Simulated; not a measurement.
# HBr (singlet): one geometry, many settings at distance Br1–H2 = 1.944 Å

What do other methods and options give for HBr (singlet) at this geometry, and how long do they take?

Method: the settings change from run to run; program: unnamed code, Gaussian basis.

16 further runs of the same task are left out: 13 that didn't finish, 3 set aside as unsound or not needed.

### 1 What is computed

The geometry derives from a PBE0/def2-TZVP stationary point (not a proven minimum). One bond is set to the value named and the two fragments are kept rigid. No spin-orbit coupling is included. The filled d shell of Br may be among the frozen orbitals whatever the setting's name suggests; the logs give the count.

2 atoms, charge 0, spin multiplicity 1.

Atoms are counted from 1 here; the program's logs count them from 0.

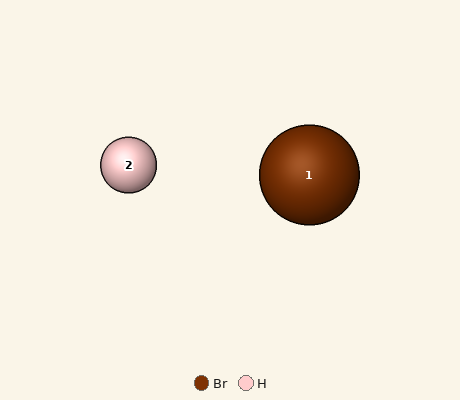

The geometry (bromine brown, hydrogen pink); atoms are numbered from 1 in the order of the file.

### 2 CCSD on UHF/cc-pVDZ

in.yaml

```yaml
crystal:
  periodic: [false, false, false]
  atoms:
    - {symbol: Br, position_ang: [0.000000, 0.000000, 0.000000]}
    - {symbol: H, position_ang: [0.000000, 0.000000, 1.944000]}
basis:
  gaussian: {orbitals: cc-pVDZ}
magnetization: {spin_polarized: true, initial_magnetization: 0}
correlation: {method: ccsd, electrons: outside_noble_gas, diis_vectors: 2}
scf: {lower_state_search: off}
```

Command:

```sh
dft run in.yaml --threads 1 --pin off --events-out ev --progress --plain --max-ram 2393MiB
```

What it wrote, shortened:

```text
Functional definition: HF
  name "HF"
  cite "Fock, Z. Phys. 61, 126 (1930) doi:10.1007/BF01340294"
  parent pbe
[...]
361 factors; integrals over basis functions are off by at most 1.6e-3 eV
[...]
mean field -70012.17645455 eV, -2572.9000287469 hartree, gradient 1.1e-6 eV, S^2 0.000000; 0 other end points of the search recorded, 0 dependent functions left out
14 core orbitals not correlated: weight in the atoms' cores, before any rotation towards them, 1.000 or more for the frozen orbitals, at most 0.000 for the correlated occupied ones
reference -70012.17645455 eV, -2572.9000287469 hartree; 4, 4 occupied and 14, 14 virtual orbitals, 361 factors
second order -3.58801308 eV of doubles, -0.00000000 eV of singles
cycle   1  -3.95537647 eV  change   -3.7e-1 eV  update   5.6e-2
[...]
cycle  11  -4.15064512 eV  change    5.1e-6 eV  update   3.2e-6
Total energy: -70016.32709967 eV, -2573.0525621417 hartree
Checks for a lower state left out: stability, starts, cluster_reference, orbital_swaps, neighbouring_geometries, increment
```

Wall time 0.42 s (1 thread of Arm Neoverse V1, shared host).

From the report: ⟨S²⟩ of the determinant 0.000 (pure singlet: 0.00); correlation -4.1506 eV; T1 0.011; largest double amplitude 0.19.

### 3 BCCD(T)/cc-pVDZ

in.yaml

```yaml
crystal:
  periodic: [false, false, false]
  atoms:
    - {symbol: Br, position_ang: [0.000000, 0.000000, 0.000000]}
    - {symbol: H, position_ang: [0.000000, 0.000000, 1.944000]}
basis:
  gaussian: {orbitals: cc-pVDZ, point_charges: [{charge: 0.50, position_ang: [3.694, 0.238, 0.915]}]}
magnetization: {spin_polarized: false}
hamiltonian: {xc: {name: PBE0}}
correlation: {method: bccd_t, electrons: all}
```

Launched as before.

What it wrote, shortened:

```text
Functional definition: PBE0
  name "PBE0"
  cite "Adamo & Barone, J. Chem. Phys. 110, 6158 (1999) doi:10.1063/1.478522"
  cite "Perdew, Burke & Ernzerhof, Phys. Rev. Lett. 77, 3865 (1996) doi:10.1103/PhysRevLett.77.3865"
  parent pbe
[...]
361 factors; integrals over basis functions are off by at most 1.6e-3 eV
[...]
mean field -70052.20958952 eV, -2574.3712193217 hartree, gradient 6.7e-6 eV, S^2 0.000000; 0 other end points of the search recorded, 0 dependent functions left out
reference -70012.07152967 eV, -2572.8961728287 hartree; 18, 18 occupied and 14, 14 virtual orbitals, 361 factors
second order -4.28564359 eV of doubles, -0.14553409 eV of singles
cycle   1  -4.61544440 eV  change   -1.9e-1 eV  update   5.2e-2
[...]
cycle   8  -4.79745346 eV  change   -1.5e-5 eV  update   2.2e-5
perturbative correction -0.11218685 eV, -0.0041227905 hartree
Total energy: -70016.98116997 eV, -2573.0765987819 hartree
```

Run time: 1.2 s. Hardware: 1 thread of Arm Neoverse V1, shared host.

From the report: correlation -4.9096 eV; largest double amplitude 0.19.

### 4 BCCD on RHF/aug-cc-pVDZ

in.yaml

```yaml
crystal:
  periodic: [false, false, false]
  atoms:
    - {symbol: Br, position_ang: [0.000000, 0.000000, 0.000000]}
    - {symbol: H, position_ang: [0.000000, 0.000000, 1.944000]}
basis:
  gaussian: {orbitals: aug-cc-pVDZ}
magnetization: {spin_polarized: false}
correlation: {method: bccd, electrons: outside_noble_gas}
```

The command is unchanged.

What it wrote, shortened:

```text
Functional definition: HF
  name "HF"
  cite "Fock, Z. Phys. 61, 126 (1930) doi:10.1007/BF01340294"
  parent pbe
[...]
476 factors; integrals over basis functions are off by at most 1.6e-3 eV
[...]
mean field -70012.28397325 eV, -2572.9039799866 hartree, gradient 8.9e-7 eV, S^2 0.000000; 0 other end points of the search recorded, 0 dependent functions left out; unrestricted orbitals would lower it
14 core orbitals not correlated: weight in the atoms' cores, before any rotation towards them, 1.000 or more for the frozen orbitals, at most 0.000 for the correlated occupied ones
reference -70012.28397325 eV, -2572.9039799866 hartree; 4, 4 occupied and 27, 27 virtual orbitals, 476 factors
second order -3.85463177 eV of doubles, -0.00000000 eV of singles
cycle   1  -4.22134957 eV  change   -3.7e-1 eV  update   5.8e-2
[...]
cycle   9  -4.39946695 eV  change    3.2e-6 eV  update   4.8e-6
Total energy: -70016.68344020 eV, -2573.0656574149 hartree
```

Run time: 0.78 s. Hardware: 1 thread of Arm Neoverse V1, shared host.

From the report: correlation -4.3995 eV; largest double amplitude 0.14.

### 5 CCSDT(Q) on UHF/6-31G*

in.yaml

```yaml
crystal:
  periodic: [false, false, false]
  atoms:
    - {symbol: Br, position_ang: [0.000000, 0.000000, 0.000000]}
    - {symbol: H, position_ang: [0.000000, 0.000000, 1.944000]}
basis:
  gaussian: {orbitals: "6-31G*"}
magnetization: {spin_polarized: true, initial_magnetization: 0}
correlation: {method: ccsdt_q, electrons: outside_noble_gas, diis_vectors: 4}
output: {forces: true}
```

The command is unchanged.

What it wrote, shortened:

```text
Functional definition: HF
  name "HF"
  cite "Fock, Z. Phys. 61, 126 (1930) doi:10.1007/BF01340294"
  parent pbe
[...]
539 factors; integrals over basis functions are off by at most 6.0e-8 eV
[...]
mean field -70004.53348097 eV, -2572.6191546488 hartree, gradient 1.0e-6 eV, S^2 0.308346; 7 other end points of the search recorded, 0 dependent functions left out
determinant -70004.53348097 eV, -2572.6191546488 hartree, with singles and doubles -70008.50410684 eV, -2572.7650724580 hartree
determinant -70002.55331942 eV, -2572.5463850538 hartree, with singles and doubles -70005.58559072 eV, -2572.6578189688 hartree
determinant -70004.43144026 eV, -2572.6154047217 hartree, with singles and doubles -70008.52589854 eV, -2572.7658732880 hartree
determinant -70004.53348097 eV, -2572.6191546488 hartree, with singles and doubles -70008.50681913 eV, -2572.7651721326 hartree
determinant -70004.43144026 eV, -2572.6154047217 hartree, with singles and doubles -70008.52725014 eV, -2572.7659229586 hartree
14 core orbitals not correlated: weight in the atoms' cores, before any rotation towards them, 1.000 or more for the frozen orbitals, at most 0.000 for the correlated occupied ones
reference -70004.43144026 eV, -2572.6154047217 hartree; 4, 4 occupied and 19, 19 virtual orbitals, 539 factors
second order -3.50143615 eV of doubles, -0.00000000 eV of singles
cycle   1  -3.88952815 eV  change   -3.9e-1 eV  update   6.3e-2
[...]
cycle  12  -4.20395989 eV  change   -1.7e-7 eV  update   3.5e-7
perturbative correction -0.00832085 eV, -0.0003057854 hartree
[...]
Total energy: -70008.64372099 eV, -2572.7702031834 hartree
Atom 0 at     0.000000     0.000000     0.000000 Å, force     0.000000     0.000000     3.360699 eV/Å
Atom 1 at     0.000000     0.000000     1.944000 Å, force     0.000000     0.000000    -3.360699 eV/Å
Dipole moment:    -0.000000    -0.000000     0.215599 e Å
```

It took 19 s on 1 thread of Arm Neoverse V1, shared host; peak memory 0.25 GiB.

From the report: ⟨S²⟩ of the determinant 0.000 (pure singlet: 0.00); correlation -4.2123 eV; T1 0.011; largest double amplitude 0.23.

### 6 CCSDT(Q) on UHF/def2-SVPD

in.yaml

```yaml
crystal:
  periodic: [false, false, false]
  atoms:
    - {symbol: Br, position_ang: [0.000000, 0.000000, 0.000000]}
    - {symbol: H, position_ang: [0.000000, 0.000000, 1.944000]}
basis:
  gaussian: {orbitals: def2-SVPD}
magnetization: {spin_polarized: true, initial_magnetization: 0}
correlation: {method: ccsdt_q, electrons: outside_noble_gas}
scf: {omitted_lower_state_checks: [cluster_reference]}
```

Launched as before.

What it wrote, shortened:

```text
Functional definition: HF
  name "HF"
  cite "Fock, Z. Phys. 61, 126 (1930) doi:10.1007/BF01340294"
  parent pbe
[...]
740 factors; integrals over basis functions are off by at most 1.3e-7 eV
[...]
mean field -70004.58502220 eV, -2572.6210487540 hartree, gradient 1.8e-6 eV, S^2 0.270581; 5 other end points of the search recorded, 0 dependent functions left out
14 core orbitals not correlated: weight in the atoms' cores, before any rotation towards them, 1.000 or more for the frozen orbitals, at most 0.000 for the correlated occupied ones
reference -70004.58502220 eV, -2572.6210487540 hartree; 4, 4 occupied and 31, 31 virtual orbitals, 740 factors
second order -3.54272220 eV of doubles, -0.00000000 eV of singles
cycle   1  -3.91943722 eV  change   -3.8e-1 eV  update   7.7e-2
[...]
cycle  17  -4.56703294 eV  change   -2.5e-7 eV  update   8.8e-8
perturbative correction -0.01183572 eV, -0.0004349548 hartree
Total energy: -70009.16389087 eV, -2572.7893190737 hartree
Checks for a lower state left out: cluster_reference
```

Run time: 13 s. Hardware: 1 thread of Arm Neoverse V1, shared host.

From the report: ⟨S²⟩ of the determinant 0.271 (pure singlet: 0.00); correlation -4.5789 eV; T1 0.075; largest double amplitude 0.19.

### 7 All runs side by side

Where basis and cores are those of an earlier FCI/cc-pVDZ run (-70016.4363 eV), and the state is the same kind, the miss against it is given.

| level | correlated | functions | energy (eV) | from FCI (meV) | time |
| --- | --- | --- | --- | --- | --- |
| CCSD on UHF/cc-pVDZ | outside noble gas | 32 | -70016.3271 | 109.2 | 0.42 s |
| BCCD(T)/cc-pVDZ (beside a point charge, on PBE0 orbitals) | all | 32 | -70016.9812 |  | 1.2 s |
| BCCD on RHF/aug-cc-pVDZ | outside noble gas | 45 | -70016.6834 |  | 0.78 s |
| CCSDT(Q) on UHF/6-31G* | outside noble gas | 37 | -70008.6437 |  | 19 s |
| CCSDT(Q) on UHF/def2-SVPD | outside noble gas | 49 | -70009.1639 |  | 13 s |

### 8 Outcome

```
quantity                         value
    runs                             5
quickest   CCSD on UHF/cc-pVDZ, 0.42 s
 slowest  CCSDT(Q) on UHF/6-31G*, 19 s
```

In words: Total energies in different bases, with other cores or another treatment of relativity can't be set against each other. CCSDT(Q) on UHF/6-31G* took 44 times as long as CCSD on UHF/cc-pVDZ; the jobs differ in more than the method.
